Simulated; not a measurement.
# AlBeH₂ (doublet): one geometry, many settings at twist about Al1–Be2 = 180.0°

Aim: run AlBeH₂ (doublet) at one geometry under a spread of methods and options, and see what each costs and gives.

The runs use an electronic-structure code, Gaussian basis; the settings change from run to run.

12 further runs of the same task are left out: 10 that didn't finish, 2 set aside as unsound or not needed. Runs told in other sessions of the task aren't counted.

**1. What is computed**

The geometry derives from a PBE0/def2-TZVP stationary point (not a proven minimum). One half is turned about the bond named; the halves are rigid.

4 atoms, charge 0, spin multiplicity 2.

Atoms are counted from 1 here; the program's logs count them from 0.

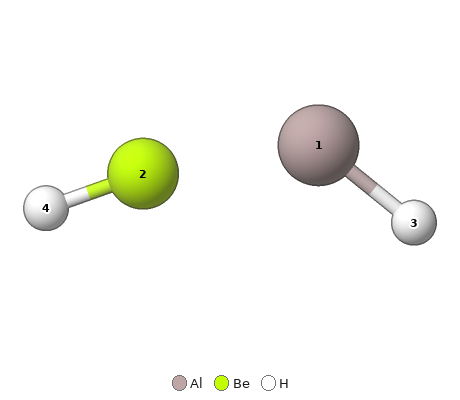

The structure; aluminium light grey, beryllium green, hydrogen white; atoms are numbered from 1 in the order of the file.

**2. MP2 on UHF/6-31G**

File in.yaml:

```yaml
crystal:
  periodic: [false, false, false]
  atoms:
    - {symbol: Al, position_ang: [0.000000, -0.100086, 0.611195]}
    - {symbol: Be, position_ang: [0.000000, 0.132668, -1.696021]}
    - {symbol: H, position_ang: [0.000000, 0.985341, 1.790789]}
    - {symbol: H, position_ang: [0.000000, 0.507664, -2.987429]}
basis:
  gaussian: {orbitals: 6-31G}
magnetization: {spin_polarized: true, initial_magnetization: 1}
hamiltonian: {pseudopotentials: {relativity: scalar}}
correlation: {method: mp2, electrons: outside_noble_gas}
output: {forces: true}
```

Launch:

```console
> dft run in.yaml --threads 1 --pin off --events-out ev --progress --plain --max-ram 2393MiB
```

What it wrote:

```text
Functional definition: HF
  name "HF"
  cite "Fock, Z. Phys. 61, 126 (1930) doi:10.1007/BF01340294"
  parent pbe
  exchange = exact_x
  correlation = 0
327 factors; integrals over basis functions are off by at most 2.0e-4 eV
mean field evaluation 1: about -7019.8649 eV, gradient 7.1e0 eV
mean field evaluation 2: about -7019.8652 eV, gradient 7.1e0 eV
mean field evaluation 4: about -7020.8957 eV, gradient 7.1e-1 eV
mean field evaluation 8: about -7020.9156 eV, gradient 1.3e-3 eV
mean field evaluation 16: about -7020.2456 eV, gradient 1.1e-4 eV
mean field evaluation 32: about -7020.9145 eV, gradient 1.4e-1 eV
mean field -7020.91561107 eV, -258.0138897591 hartree, gradient 2.6e-6 eV, S^2 0.762358; 6 other end points of the search recorded, 0 dependent functions left out
6 core orbitals not correlated: weight in the atoms' cores, before any rotation towards them, 1.000 or more for the frozen orbitals, at most 0.000 for the correlated occupied ones
reference -7020.91561107 eV, -258.0138897591 hartree; 4, 3 occupied and 16, 17 virtual orbitals, 327 factors
second order -1.28509306 eV of doubles, -0.00000000 eV of singles
the calculation of the forces begins
Total energy: -7022.20070412 eV, -258.0611160580 hartree
Relativity: scalar
Atom 0 at     0.000000    -0.100086     0.611195 Å, force    -0.000000    -0.519133     0.001060 eV/Å
Atom 1 at     0.000000     0.132668    -1.696021 Å, force     0.000000     0.486111     0.015800 eV/Å
Atom 2 at     0.000000     0.985341     1.790789 Å, force    -0.000000     0.275812     0.175987 eV/Å
Atom 3 at     0.000000     0.507664    -2.987429 Å, force    -0.000000    -0.242791    -0.192848 eV/Å
Dipole moment:     0.000000    -0.088773    -0.080135 e Å
```

Wall time 0.33 s (1 thread of INTEL XEON PLATINUM 8581C at 2.30GHz, shared host).

From the report: ⟨S²⟩ of the determinant 0.762 (pure doublet: 0.75).

**3. HF (ROHF)/6-31G**

File in.yaml:

```yaml
crystal:
  periodic: [false, false, false]
  atoms:
    - {symbol: Al, position_ang: [0.000000, -0.100086, 0.611195]}
    - {symbol: Be, position_ang: [0.000000, 0.132668, -1.696021]}
    - {symbol: H, position_ang: [0.000000, 0.985341, 1.790789]}
    - {symbol: H, position_ang: [0.000000, 0.507664, -2.987429]}
basis:
  gaussian: {orbitals: 6-31G}
magnetization: {spin_polarized: false, initial_magnetization: 1}
hamiltonian: {xc: hf}
accuracy: high
scf: {lower_state_search: light}
output: {forces: true, orbitals: {seedname: orbitals}}
```

The command is unchanged.

What it wrote, shortened:

```text
Functional definition: HF
  name "HF"
  cite "Fock, Z. Phys. 61, 126 (1930) doi:10.1007/BF01340294"
  parent pbe
[...]
579 factors; integrals over basis functions are off by at most 3.8e-9 eV
[...]
mean field -7010.02773710 eV, -257.6137677711 hartree, gradient 4.7e-8 eV, S^2 0.750000; 3 other end points of the search recorded, 0 dependent functions left out
[...]
reference -7010.02773710 eV, -257.6137677711 hartree; 10, 9 occupied and 16, 17 virtual orbitals, 579 factors
Total energy: -7010.02773710 eV, -257.6137677711 hartree
Atom 0 at     0.000000    -0.100086     0.611195 Å, force     0.000000    -0.476153     0.145726 eV/Å
Atom 1 at     0.000000     0.132668    -1.696021 Å, force     0.000000     0.566140    -0.127332 eV/Å
Atom 2 at     0.000000     0.985341     1.790789 Å, force    -0.000000     0.201725     0.046731 eV/Å
Atom 3 at     0.000000     0.507664    -2.987429 Å, force    -0.000000    -0.291711    -0.065126 eV/Å
Dipole moment:    -0.000000    -0.102870    -0.125231 e Å
```

Run time: 0.45 s. Hardware: 1 thread of INTEL XEON PLATINUM 8581C at 2.30GHz, shared host.

**4. CCSD(T) on UHF/6-31G**

File in.yaml:

```yaml
crystal:
  periodic: [false, false, false]
  atoms:
    - {symbol: Al, position_ang: [0.000000, -0.100086, 0.611195]}
    - {symbol: Be, position_ang: [0.000000, 0.132668, -1.696021]}
    - {symbol: H, position_ang: [0.000000, 0.985341, 1.790789]}
    - {symbol: H, position_ang: [0.000000, 0.507664, -2.987429]}
basis:
  gaussian: {orbitals: 6-31G}
magnetization: {spin_polarized: true, initial_magnetization: 1}
correlation: {method: ccsd_t, electrons: outside_noble_gas}
scf: {lower_state_search: off}
output: {forces: true}
```

Same command.

What it wrote, shortened:

```text
Functional definition: HF
  name "HF"
  cite "Fock, Z. Phys. 61, 126 (1930) doi:10.1007/BF01340294"
  parent pbe
[...]
327 factors; integrals over basis functions are off by at most 2.0e-4 eV
[...]
mean field -7010.06340781 eV, -257.6150786455 hartree, gradient 2.5e-6 eV, S^2 0.762359; 0 other end points of the search recorded, 0 dependent functions left out
6 core orbitals not correlated: weight in the atoms' cores, before any rotation towards them, 1.000 or more for the frozen orbitals, at most 0.000 for the correlated occupied ones
reference -7010.06340781 eV, -257.6150786455 hartree; 4, 3 occupied and 16, 17 virtual orbitals, 327 factors
second order -1.28445672 eV of doubles, -0.00000000 eV of singles
cycle   1  -1.64615757 eV  change   -3.6e-1 eV  update   6.1e-2
[...]
cycle  15  -1.86474793 eV  change   -2.3e-7 eV  update   3.0e-7
perturbative correction -0.03223394 eV, -0.0011845756 hartree
[...]
Total energy: -7011.96038969 eV, -257.6847914435 hartree
Atom 0 at     0.000000    -0.100086     0.611195 Å, force    -0.000000    -0.627630    -0.104788 eV/Å
Atom 1 at     0.000000     0.132668    -1.696021 Å, force    -0.000000     0.427068     0.106807 eV/Å
Atom 2 at     0.000000     0.985341     1.790789 Å, force    -0.000000     0.394735     0.325345 eV/Å
Atom 3 at     0.000000     0.507664    -2.987429 Å, force    -0.000000    -0.194173    -0.327365 eV/Å
Dipole moment:     0.000000    -0.077095    -0.039832 e Å
Checks for a lower state left out: starts, cluster_reference, orbital_swaps, neighbouring_geometries, increment
```

Wall time 0.48 s (1 thread of INTEL XEON PLATINUM 8581C at 2.30GHz, shared host).

From the report: ⟨S²⟩ of the determinant 0.762 (pure doublet: 0.75); correlation -1.8970 eV; T1 0.019; largest double amplitude 0.04.

**5. CASCI(5,6)/6-31G**

in.yaml: that of step 4 with these lines changed.

```diff
@@ -9,5 +9,4 @@
   gaussian: {orbitals: 6-31G}
-magnetization: {spin_polarized: true, initial_magnetization: 1}
-correlation: {method: ccsd_t, electrons: outside_noble_gas}
-scf: {lower_state_search: off}
-output: {forces: true}
+magnetization: {spin_polarized: false, initial_magnetization: 1}
+correlation: {active_space: {window: {electrons: 5, orbitals: 6}, fixed_orbitals: true}}
+accuracy: high
```

Launched as before.

What it wrote:

```text
Functional definition: HF
  name "HF"
  cite "Fock, Z. Phys. 61, 126 (1930) doi:10.1007/BF01340294"
  parent pbe
  exchange = exact_x
  correlation = 0
579 factors; integrals over basis functions are off by at most 3.8e-9 eV
mean field evaluation 1: about -7009.0407 eV, gradient 9.1e0 eV
mean field evaluation 2: about -7009.0403 eV, gradient 9.1e0 eV
mean field evaluation 4: about -7010.0228 eV, gradient 5.4e-1 eV
mean field evaluation 8: about -7010.0277 eV, gradient 1.9e-3 eV
mean field evaluation 16: about -7009.3461 eV, gradient 5.7e-2 eV
mean field evaluation 32: about -7009.6676 eV, gradient 1.3e0 eV
mean field -7010.02773710 eV, -257.6137677711 hartree, gradient 4.7e-8 eV, S^2 0.750000; 6 other end points of the search recorded, 0 dependent functions left out
reference -7010.02773710 eV, -257.6137677711 hartree; 10, 9 occupied and 16, 17 virtual orbitals, 579 factors
state -7010.16273630 eV, -257.6187289002 hartree
Total energy: -7010.16273630 eV, -257.6187289002 hartree
```

Wall time 0.3 s (1 thread of INTEL XEON PLATINUM 8581C at 2.30GHz, shared host).

From the report: 152 determinants; active occupations 2.00, 1.99, 1.00, 0.01, 0.01, 0.00.

**6. CCSDTQ on ROHF/STO-3G**

in.yaml: that of step 5 with these lines changed.

```diff
@@ -8,5 +8,4 @@
 basis:
-  gaussian: {orbitals: 6-31G}
+  gaussian: {orbitals: STO-3G}
 magnetization: {spin_polarized: false, initial_magnetization: 1}
-correlation: {active_space: {window: {electrons: 5, orbitals: 6}, fixed_orbitals: true}}
-accuracy: high
+correlation: {method: ccsdtq, electrons: outside_noble_gas}
```

The command is unchanged.

What it wrote, shortened:

```text
Functional definition: HF
  name "HF"
  cite "Fock, Z. Phys. 61, 126 (1930) doi:10.1007/BF01340294"
  parent pbe
[...]
250 factors; integrals over basis functions are off by at most 1.4e-7 eV
[...]
mean field -6925.61751503 eV, -254.5117493253 hartree, gradient 1.7e-6 eV, S^2 0.750000; 6 other end points of the search recorded, 0 dependent functions left out
[...]
determinant -6925.61751503 eV, -254.5117493253 hartree, with singles and doubles -6927.36557249 eV, -254.5759892520 hartree
determinant -6924.28001782 eV, -254.4625972091 hartree, with singles and doubles -6926.45349166 eV, -254.5424708996 hartree
6 core orbitals not correlated: weight in the atoms' cores, before any rotation towards them, 0.999 or more for the frozen orbitals, at most 0.001 for the correlated occupied ones
reference -6925.61751503 eV, -254.5117493253 hartree; 4, 3 occupied and 6, 7 virtual orbitals, 250 factors
second order -1.07025823 eV of doubles, -0.02266527 eV of singles
cycle   1  -1.45870390 eV  change   -3.7e-1 eV  update   6.6e-2
[...]
cycle  21  -1.79228541 eV  change   -1.5e-7 eV  update   1.8e-7
Total energy: -6927.40980044 eV, -254.5776145993 hartree
```

It took 6.5 s on 1 thread of INTEL XEON PLATINUM 8581C at 2.30GHz, shared host.

From the report: correlation -1.7923 eV; T1 0.049; largest double amplitude 0.09.

**7. CCSDT/6-31G**

in.yaml: that of step 6 with these lines changed.

```diff
@@ -8,4 +8,5 @@
 basis:
-  gaussian: {orbitals: STO-3G}
+  gaussian: {orbitals: 6-31G, fitting: {mean_field: def2-universal-jkfit}}
 magnetization: {spin_polarized: false, initial_magnetization: 1}
-correlation: {method: ccsdtq, electrons: outside_noble_gas}
+hamiltonian: {xc: {name: r2SCAN}}
+correlation: {method: ccsdt, electrons: all, diis_vectors: 1}
```

Launched as before.

What it wrote, shortened:

```text
Functional definition: r2SCAN
  name "r2SCAN"
  cite "Furness, Kaplan, Ning, Perdew & Sun, J. Phys. Chem. Lett. 11, 8208 (2020) doi:10.1021/acs.jpclett.0c02405"
  cite "Furness, Kaplan, Ning, Perdew & Sun, J. Phys. Chem. Lett. 11, 9248 (2020) doi:10.1021/acs.jpclett.0c03077"
  parent r2scan
[...]
215 factors; integrals over basis functions are off by at most 1.0e-1 eV
[...]
mean field -7026.28970803 eV, -258.2113841801 hartree, gradient 5.1e-6 eV, S^2 0.750000; 6 other end points of the search recorded, 0 dependent functions left out
[...]
reference -7009.84903687 eV, -257.6072006587 hartree; 10, 9 occupied and 16, 17 virtual orbitals, 215 factors
second order -1.51731299 eV of doubles, -0.14414482 eV of singles
cycle   1  -2.00287146 eV  change   -3.4e-1 eV  update   6.1e-2
[...]
cycle  29  -2.24359257 eV  change   -5.7e-8 eV  update   2.0e-6
Total energy: -7012.09262944 eV, -257.6896511649 hartree
```

Run time: 9.5 s. Hardware: 1 thread of INTEL XEON PLATINUM 8581C at 2.30GHz, shared host.

From the report: correlation -2.2436 eV; T1 0.014; largest double amplitude 0.04. The orbitals are Kohn-Sham ones, so correlation energy and T1 don't compare with those on Hartree-Fock orbitals.

**8. CISD/6-31++G****

in.yaml: that of step 7 with these lines changed.

```diff
@@ -8,5 +8,5 @@
 basis:
-  gaussian: {orbitals: 6-31G, fitting: {mean_field: def2-universal-jkfit}}
+  gaussian: {orbitals: "6-31++G**"}
 magnetization: {spin_polarized: false, initial_magnetization: 1}
-hamiltonian: {xc: {name: r2SCAN}}
-correlation: {method: ccsdt, electrons: all, diis_vectors: 1}
+correlation: {active_space: {ras: {orbitals: [3, 1, 44], electrons: 7, max_holes: 2, max_particles: 2}, fixed_orbitals: true}}
+output: {forces: true}
```

Same command.

What it wrote, shortened:

```text
Functional definition: HF
  name "HF"
  cite "Fock, Z. Phys. 61, 126 (1930) doi:10.1007/BF01340294"
  parent pbe
[...]
453 factors; integrals over basis functions are off by at most 1.2e-3 eV
[...]
mean field -7010.55441798 eV, -257.6331229365 hartree, gradient 2.7e-6 eV, S^2 0.750000; 6 other end points of the search recorded, 0 dependent functions left out
reference -7010.55441798 eV, -257.6331229365 hartree; 10, 9 occupied and 44, 45 virtual orbitals, 453 factors
state -7013.42591351 eV, -257.7386484505 hartree
[...]
Total energy: -7013.42591351 eV, -257.7386484505 hartree
Atom 0 at     0.000000    -0.100086     0.611195 Å, force     0.000000    -0.269591     0.126602 eV/Å
Atom 1 at     0.000000     0.132668    -1.696021 Å, force    -0.000000     0.592779    -0.045317 eV/Å
Atom 2 at     0.000000     0.985341     1.790789 Å, force    -0.000000     0.012391    -0.178957 eV/Å
Atom 3 at     0.000000     0.507664    -2.987429 Å, force    -0.000000    -0.335579     0.097673 eV/Å
Dipole moment:    -0.000000    -0.107737    -0.060682 e Å
```

Run time: 2.5 s. Hardware: 1 thread of INTEL XEON PLATINUM 8581C at 2.30GHz, shared host; peak memory 0.29 GiB.

From the report: 28,344 determinants.

**9. MRCISD+Q(relaxed)(1,6)/6-31G**

File in.yaml:

```yaml
crystal:
  periodic: [false, false, false]
  atoms:
    - {symbol: Al, position_ang: [0.000000, -0.100086, 0.611195]}
    - {symbol: Be, position_ang: [0.000000, 0.132668, -1.696021]}
    - {symbol: H, position_ang: [0.000000, 0.985341, 1.790789]}
    - {symbol: H, position_ang: [0.000000, 0.507664, -2.987429]}
basis:
  gaussian: {orbitals: 6-31G}
magnetization: {spin_polarized: false, initial_magnetization: 1}
hamiltonian: {pseudopotentials: {relativity: scalar}}
correlation: {method: fic_mrcisd_q_relaxed, electrons: all, active_space: {window: {electrons: 1, orbitals: 6}}}
scf: {lower_state_search: full}
```

The command is unchanged.

What it wrote, shortened:

```text
Functional definition: HF
  name "HF"
  cite "Fock, Z. Phys. 61, 126 (1930) doi:10.1007/BF01340294"
  parent pbe
[...]
327 factors; integrals over basis functions are off by at most 2.0e-4 eV
[...]
mean field -7020.87979899 eV, -258.0125736897 hartree, gradient 5.4e-6 eV, S^2 0.750000; 9 other end points of the search recorded, 0 dependent functions left out
reference -7020.87979899 eV, -258.0125736897 hartree; 10, 9 occupied and 16, 17 virtual orbitals, 327 factors
state -7020.87979899 eV, -258.0125736897 hartree
contracted CI cycle   1: correlation 0.00000000 eV, 0.0000000000 hartree, residual 9.36e0 eV
contracted CI cycle   2: correlation -1.82652000 eV, -0.0671233719 hartree, residual 2.15e0 eV
contracted CI cycle   3: correlation -1.91159763 eV, -0.0702499171 hartree, residual 6.76e-1 eV
contracted CI cycle   4: correlation -1.92263285 eV, -0.0706554539 hartree, residual 2.00e-1 eV
contracted CI cycle   5: correlation -1.92410333 eV, -0.0707094930 hartree, residual 1.00e-1 eV
contracted CI cycle   6: correlation -1.92431989 eV, -0.0707174515 hartree, residual 3.02e-2 eV
contracted CI cycle   7: correlation -1.92433979 eV, -0.0707181830 hartree, residual 8.25e-3 eV
contracted CI cycle   8: correlation -1.92434155 eV, -0.0707182475 hartree, residual 3.00e-3 eV
contracted CI cycle   9: correlation -1.92434178 eV, -0.0707182559 hartree, residual 9.97e-4 eV
state -7020.87979899 eV, -258.0125736897 hartree; corrected -7022.93707415 eV, -258.0881771573 hartree
WARN: 5 active orbitals are nearly empty or full. The corrections depend on them more than the energy does, and are more stable in an active space without them
Total energy: -7022.93707415 eV, -258.0881771573 hartree
Relativity: scalar
```

Wall time 1.1 s (1 thread of INTEL XEON PLATINUM 8581C at 2.30GHz, shared host).

From the report: 4 determinants; active occupations 1.00, 0.00, 0.00, 0.00, 0.00, 0.00. The report marks this result as in doubt.

**10. CCSD/6-31G**

in.yaml: that of step 9 with these lines changed.

```diff
@@ -10,4 +10,4 @@
 magnetization: {spin_polarized: false, initial_magnetization: 1}
-hamiltonian: {pseudopotentials: {relativity: scalar}}
-correlation: {method: fic_mrcisd_q_relaxed, electrons: all, active_space: {window: {electrons: 1, orbitals: 6}}}
-scf: {lower_state_search: full}
+hamiltonian: {xc: {name: r2SCAN}}
+correlation: {method: ccsd, electrons: outside_noble_gas}
+scf: {omitted_lower_state_checks: [cluster_reference]}
```

Launched as before.

What it wrote, shortened:

```text
Functional definition: r2SCAN
  name "r2SCAN"
  cite "Furness, Kaplan, Ning, Perdew & Sun, J. Phys. Chem. Lett. 11, 8208 (2020) doi:10.1021/acs.jpclett.0c02405"
  cite "Furness, Kaplan, Ning, Perdew & Sun, J. Phys. Chem. Lett. 11, 9248 (2020) doi:10.1021/acs.jpclett.0c03077"
  parent r2scan
[...]
327 factors; integrals over basis functions are off by at most 2.0e-4 eV
[...]
mean field -7026.28858859 eV, -258.2113430411 hartree, gradient 5.3e-6 eV, S^2 0.750000; 6 other end points of the search recorded, 0 dependent functions left out
6 core orbitals not correlated: weight in the atoms' cores, before any rotation towards them, 1.000 or more for the frozen orbitals, at most 0.000 for the correlated occupied ones
reference -7009.84869261 eV, -257.6071880072 hartree; 4, 3 occupied and 16, 17 virtual orbitals, 327 factors
second order -1.39101328 eV of doubles, -0.10590876 eV of singles
cycle   1  -1.85155974 eV  change   -3.6e-1 eV  update   5.7e-2
[...]
cycle  11  -2.03640517 eV  change    1.5e-6 eV  update   7.1e-6
Total energy: -7011.88509778 eV, -257.6820245169 hartree
Checks for a lower state left out: cluster_reference
```

Run time: 2.6 s. Hardware: 1 thread of INTEL XEON PLATINUM 8581C at 2.30GHz, shared host.

From the report: correlation -2.0364 eV; T1 0.023; largest double amplitude 0.04. The orbitals are Kohn-Sham ones, so correlation energy and T1 don't compare with those on Hartree-Fock orbitals.

**11. The runs in one table**

Where basis and cores are those of an earlier FCI/6-31G run (-7011.9791 eV), and the records show the same count of frozen orbitals and kind of state, the miss against it is given; a blank cell means that this couldn't be shown. † marks a result that the program doubts.

| level | correlated | functions | energy (eV) | from FCI (meV) | time |
| --- | --- | --- | --- | --- | --- |
| MP2 on UHF/6-31G (relativity set) | outside noble gas | 26 | -7022.2007 |  | 0.33 s |
| HF (ROHF)/6-31G |  | 26 | -7010.0277 | 1951.4 | 0.45 s |
| CCSD(T) on UHF/6-31G | outside noble gas | 26 | -7011.9604 | 18.8 | 0.48 s |
| CASCI(5,6)/6-31G |  | 26 | -7010.1627 | 1816.4 | 0.3 s |
| CCSDTQ on ROHF/STO-3G | outside noble gas | 16 | -6927.4098 |  | 6.5 s |
| CCSDT/6-31G (on r2SCAN orbitals) | all | 26 | -7012.0926 |  | 9.5 s |
| CISD/6-31++G** | outside noble gas | 54 | -7013.4259 |  | 2.5 s |
| MRCISD+Q(relaxed)(1,6)/6-31G (relativity set) † | all | 26 | -7022.9371 |  | 1.1 s |
| CCSD/6-31G (on r2SCAN orbitals) | outside noble gas | 26 | -7011.8851 | 94.0 | 2.6 s |

**12. Results**

```
quantity                                    value
    runs                                        9
quickest                  CASCI(5,6)/6-31G, 0.3 s
 slowest  CCSDT/6-31G (on r2SCAN orbitals), 9.5 s
```

In words: Total energies in different bases, with other cores or another treatment of relativity can't be set against each other. CCSDT/6-31G (on r2SCAN orbitals) took 32 times as long as CASCI(5,6)/6-31G; the jobs differ in more than the method. Among the correlated runs with a miss given, it spans +19 to +94 meV. Hartree-Fock, CASSCF and CASCI lack dynamic correlation by design. Cores frozen from Kohn-Sham orbitals shift the total energy.

Hardware used for the timed runs behind this: one thread of Intel Xeon Platinum 8581C. The machines were shared, and the program was a development build.
